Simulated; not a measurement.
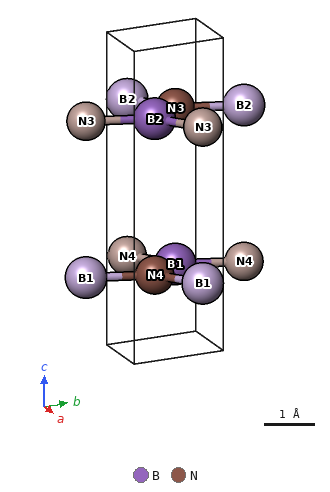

The structure as given in the input (ball-and-stick view of the cell of the calculation, seen slightly off an axis; neighbours outside the cell are drawn fainter; atoms are numbered from 1 in the order of the input). Near neighbours in the crystal (not all of them lie inside the picture): B has 3 N at 1.44 Å; N has 3 B at 1.44 Å.

## Single-point calculation of BN

The run: single-point calculation of BN (P6₃/mmc, 4 atoms in the cell). Method and program: DFT, LDA, all-electron LAPW, scalar-relativistic; levels at fixed fractional wave vectors of a strained or displaced cell, no spin polarisation.

The structure derives from an entry of the Crystallography Open Database. It belongs to a series of runs on one base structure; here: z stretched by -0.5 %, x and y held. Figures and captions count atoms from 1; the log counts them from 0 in places.

## Input file
```yaml
crystal:
  lattice:
    - [2.48894072409, 0.0, 0.0]
    - [-1.24447036205, 2.15548589558, 0.0]
    - [0.0, 0.0, 6.46184817078]
  atoms:
    - { symbol: B, position: [0.333333333333, 0.666666666667, 0.25] }
    - { symbol: B, position: [0.666666666667, 0.333333333333, 0.75] }
    - { symbol: "N", position: [0.333333333333, 0.666666666667, 0.75] }
    - { symbol: "N", position: [0.666666666667, 0.333333333333, 0.25] }
kpoints:
  mp_grid: { grid: [10, 10, 4] }
scf:
  occupations: { method: fixed }
  convergence: { dr2_threshold: 1.0e-10 }
hamiltonian:
  xc: lda
  pseudopotentials: { kind: all_electron, lapw: { basis_error: 0.0005 } }
output:
  forces: true
  stress: true
  eigenstates:
    kpoints:
      - [0.0, 0.0, 0.0]
      - [0.5, -0.5, 0.0]
      - [0.0, 0.5, 0.0]
      - [0.5, 0.0, 0.0]
      - [-0.625, 0.3125, 0.0]
      - [-0.3125, -0.3125, 0.0]
      - [-0.3125, 0.625, 0.0]
      - [0.0, 0.0, -0.5]
      - [-0.5, 0.0, -0.5]
      - [-0.5, 0.5, -0.5]
      - [0.0, -0.5, -0.5]
  eigenvalues: true
```

Machine: 2 threads of Arm Neoverse V1, 24 GiB of memory available, shared host.

Run as:
```bash
dft run input.yaml --threads 2 --pin off --max-ram 6144MiB --backend cpu --events-out ev --progress --plain --runs-dir out
```

## What the program printed
```
LAPW: plane waves up to 12.347 Å⁻¹, error target 5.0e-4 eV per atom; small_component_spin mean_spin; B in spheres of 0.682 Å, 5 of its electrons in bands, Dirac shells []; N in spheres of 0.755 Å, 7 of its electrons in bands, Dirac shells [] (how accurate: hamiltonian.pseudopotentials.lapw.basis_error, Limitations)
Engine: dft, aarch64-unknown-linux-gnu
Pseudopotentials: kind: all_electron
Pseudopotential: B, LAPW, valence charge 5, lapw/all_electron/scalar/gaussian/B, Koelling and Harmon's equation, gaussian nucleus
Pseudopotential: N, LAPW, valence charge 7, lapw/all_electron/scalar/gaussian/N, Koelling and Harmon's equation, gaussian nucleus
Functional definition: SPW92
  exchange = slater_x
  correlation = pw_c
davidson cushion auto → on  (no smearing: the cushion is to keep the highest requested band from converging to the state above it; pin scf.eigensolver.cushion to override)
Crystal: 4 atoms, lattice volume = 34.667 Å³
Basis set: ecut = 580.8233441317171 eV, 1081 PW (Γ), exchange–correlation at level 2
Bands: 16, of which v1, the nominal top of the filled ones, is band 12 counted from 1 (11 counted from 0)
Symmetry: 24 space group operations
Space group: P63/mmc (ITA 194), of the structure as read, at distance tolerance 3.3e-5 Å
k-points: 42 of 400
Non-local potential: B, projectors of the file, none
Non-local potential: N, projectors of the file, none
Initial density: superposition of atomic densities (chi_scale 0.1, normalization cell, long waves kept (reshape's long-wave potential 0.00 eV rms))
Initial wavefunctions: plane waves of lowest kinetic energy (no species holds an atomic orbital)
Functional: x = slater, c = lda
iter 1 solved again at ethr=3.69e-2 eV; its pass at ethr=1.00e-1 eV (dr2=8.84e0 eV) is discarded
SCF iter   1: F=—  HF=-4309.563206 eV  |F-HF|=—  |Δ(HF+E_count)|=         —  Δρ=1.62e-1  dr2=8.85e0  ethr=3.69e-2  ⟨swp⟩=2.0  Hψ=4810  notcnv=0
preconditioner: auto → none  [insulator: Δε(μ)=6.128 eV  Ē_g=17.366 eV  n_scr=4 (ndim 8)  ℏωp=25.2 eV  f_vac=0.000  ε∞_Penn≈3.1]
iter 2 solved again at ethr=3.24e-3 eV; its pass at ethr=3.69e-2 eV (dr2=7.78e-1 eV) is discarded
SCF iter   2: F=—  HF=-4306.098070 eV  |F-HF|=—  |Δ(HF+E_count)|=    3.47e0  Δρ=6.15e-2  dr2=7.81e-1  ethr=3.24e-3  ⟨swp⟩=2.0  Hψ=3654  notcnv=0
SCF iter   3: F=—  HF=-4305.706759 eV  |F-HF|=—  |Δ(HF+E_count)|=   3.91e-1  Δρ=2.32e-2  dr2=1.23e-1  ethr=3.24e-3  ⟨swp⟩=3.0  Hψ=1980  notcnv=0
SCF iter   4: F=—  HF=-4305.663694 eV  |F-HF|=—  |Δ(HF+E_count)|=         —  Δρ=5.08e-3  dr2=4.45e-3  ethr=5.12e-4  ⟨swp⟩=3.0  Hψ=2068  notcnv=0
the basis was enlarged: its passes take 56.0 KiB over the memory plan, 2 of 2 planned eigensolver slots
SCF iter   5: F=—  HF=-4305.662703 eV  |F-HF|=—  |Δ(HF+E_count)|=   9.91e-4  Δρ=5.52e-4  dr2=4.41e-5  ethr=1.86e-5  ⟨swp⟩=3.0  Hψ=1841  notcnv=0
SCF iter   6: F=—  HF=-4305.662701 eV  |F-HF|=—  |Δ(HF+E_count)|=   2.48e-6  Δρ=4.20e-5  dr2=2.04e-7  ethr=1.84e-7  ⟨swp⟩=3.4  Hψ=2022  notcnv=0
SCF iter   7: F=—  HF=-4305.662701 eV  |F-HF|=—  |Δ(HF+E_count)|=   2.84e-8  Δρ=2.35e-6  dr2=1.95e-9  ethr=8.49e-10  ⟨swp⟩=3.3  Hψ=1896  notcnv=0
SCF iter   8: F=-4305.662701 eV  HF=-4305.662701 eV  |F-HF|=3.64e-12  |Δ(HF+E_count)|=  5.40e-10  Δρ=1.42e-7  dr2=3.05e-12  ethr=8.10e-12  ⟨swp⟩=3.5  Hψ=2209  notcnv=0
SCF 1 converged in 8 iterations: F = -4305.662701 eV  dr2 = 3.05e-12
```

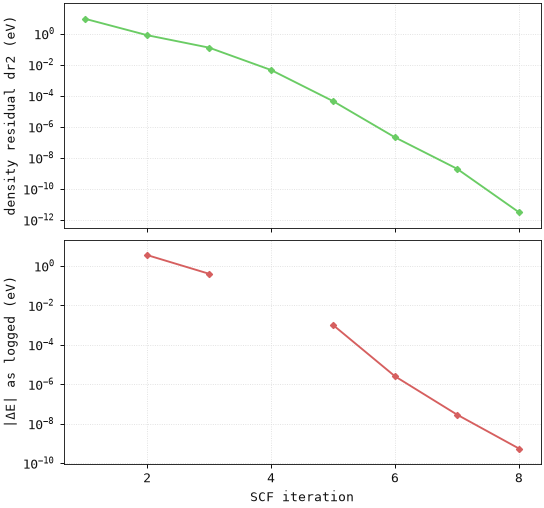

Convergence of the self-consistent field: density residual dr2 and size of the energy change against the SCF iteration. The residual falls at every step.

```
NSCF: frozen V_eff on 11 k-points
SCF converged after 8 iterations
Free energy (F): -4305.662701 eV
Harris-Foulkes:  -4305.662701 eV  (|F-HF|=3.64e-12)
Internal energy: -4305.662701 eV  (E = F + TS)
E sigma→0 (E₀):  -4305.662701 eV
Fermi energy:    5.114766 eV
--- Per-component energies (eV) ---
  E_band       = -2153.612138
  E_kinetic    = 4281.818836
  E_xc         = -565.257390
  E_electrostatic = -8022.224147  (all electrons and nuclei)
  E_smearing   = -0.000000  (= −TS)
  E_closure    = 0.000000  (closes the sum)
  E_atoms      = -4267.027354  (free atoms, spherical and without spin; not in F)
  Σ components = -4305.662701   (vs F -4305.662701, Δ=0.00e0)
  Basis errors (estimates in eV, not in F): energy 2.9e-4 per atom: plane waves 2.8e-4 (1.8e-4 summed), levels above the bands 0.0e0, relativity 1.2e-8, radial functions 1.4e-5, core shells 0.0e0; eigenvalues (radial functions only) 2.1e-6; not estimated: angular momenta, meshes, grids; target (lapw.basis_error) 5.0e-4; muffin-tin radii B 0.682 Å, N 0.755 Å
--- Forces (eV/Å), atoms counted from 1 ---
  atom   1  B     -0.00000000     0.00000000    -0.00000000
  atom   2  B      0.00000000     0.00000000     0.00000000
  atom   3  N     -0.00000000    -0.00000000    -0.00000000
  atom   4  N      0.00000000     0.00000000     0.00000000
  max |Σ_I F_I| component: 2.22e-16 eV/Å
--- Stress (GPa, compression-positive) ---
        0.215733      -0.000000       0.000000
       -0.000000       0.215733       0.000000
        0.000000       0.000000       0.137023
  P = ⅓ Tr σ = 0.1895 GPa (1.895 kbar)
--- Band table (eV; the first three rows and the last of 42) ---
  k-point 0: bands = ["-365.8628", "-365.8628", "-164.3371", "-164.3371", "-12.6749", "-12.2925", "-1.4864", "1.0105", "3.7342", "3.7342", "3.7820", "3.7820", "10.1986", "15.4895", "16.6348", "16.6348"]
  k-point 1: bands = ["-365.8628", "-365.8628", "-164.3371", "-164.3371", "-12.6227", "-12.3527", "-1.1858", "0.5490", "3.7412", "3.7412", "3.7750", "3.7750", "10.9786", "14.6441", "16.6568", "16.6568"]
  k-point 2: bands = ["-365.8628", "-365.8628", "-164.3371", "-164.3371", "-12.4916", "-12.4916", "-0.3923", "-0.3923", "3.7580", "3.7580", "3.7580", "3.7580", "12.7856", "12.7856", "16.7109", "16.7109"]
  k-point 41: bands = ["-365.8628", "-365.8628", "-164.3369", "-164.3369", "-8.8238", "-8.8238", "-3.0266", "-3.0266", "-1.7302", "-1.7302", "4.8513", "4.8513", "9.7454", "9.7454", "16.8742", "16.8742"]
```

## Key numbers

| quantity | value |
| --- | --- |
| outcome | converged |
| space group (tolerance 0.01 Å) | P6₃/mmc (194) |
| electrons in bands (core shells apart) | 24 |
| free energy | −4305.6627 eV |
| Fermi energy | 5.115 eV |
| gap on the k-point mesh | 4.01 eV |
| pressure | 0.19 GPa |
| largest force (length of the vector) | under 0.001 eV/Å |
| wall time | 10 s (CPU time 20 s) |
| peak memory | 0.41 GiB |
